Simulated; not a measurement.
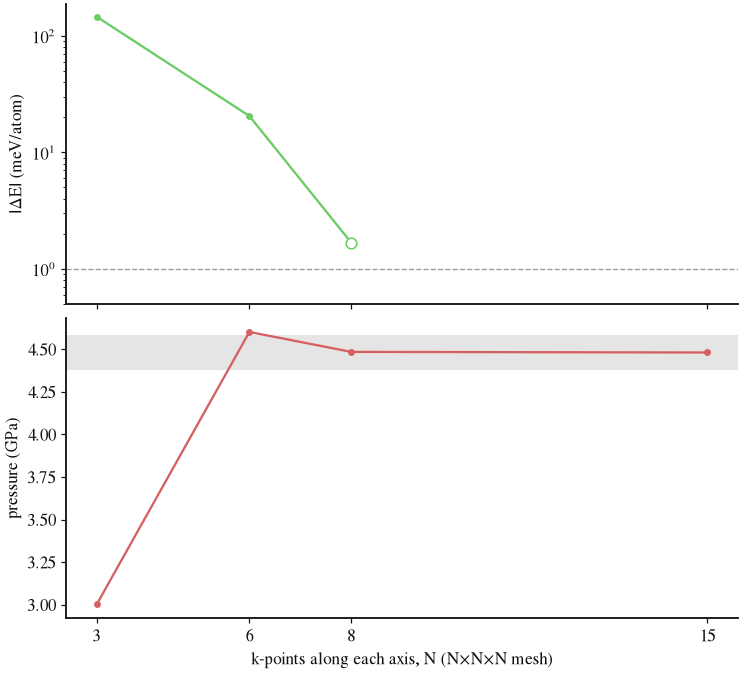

Convergence test: the k-point mesh is varied and all else is held.
The run: CdAu (Pm-3m, 2 atoms in the cell), by DFT, PBE, PAW with the program's default frozen-core files, scalar-relativistic; cutoff 420 eV, Fermi–Dirac smearing of 0.05 eV.
ΔE is the free energy less its value at the densest setting, 15×15×15.
Dashed lines or grey bands mark the tolerance: 1 meV/atom and 0.1 GPa.
On logarithmic panels, open markers lie below the reference value and filled ones above.

Question: From which setting is the free energy converged to 1 meV/atom?

Answer: The free energy at the last setting but one, 8×8×8, is still more than 1 meV/atom from the densest setting's value, so the scan doesn't show it converged. It is off by 150 meV/atom at 3×3×3, 20 meV/atom at 6×6×6 and 1.7 meV/atom at 8×8×8 (on both sides of it).

Question: And the pressure, to 0.1 GPa?

Answer: The pressure is within 0.1 GPa of the densest setting's value from 8×8×8 on. It is 3.00 GPa at 3×3×3, 4.60 GPa at 6×6×6 and 4.48 GPa at 15×15×15.

Time and hardware: 4 timed runs behind this (inputs of 2 atoms) needed 2.8 to 6.9 s of wall time each, on one thread (processor not recorded). The program was a development build.
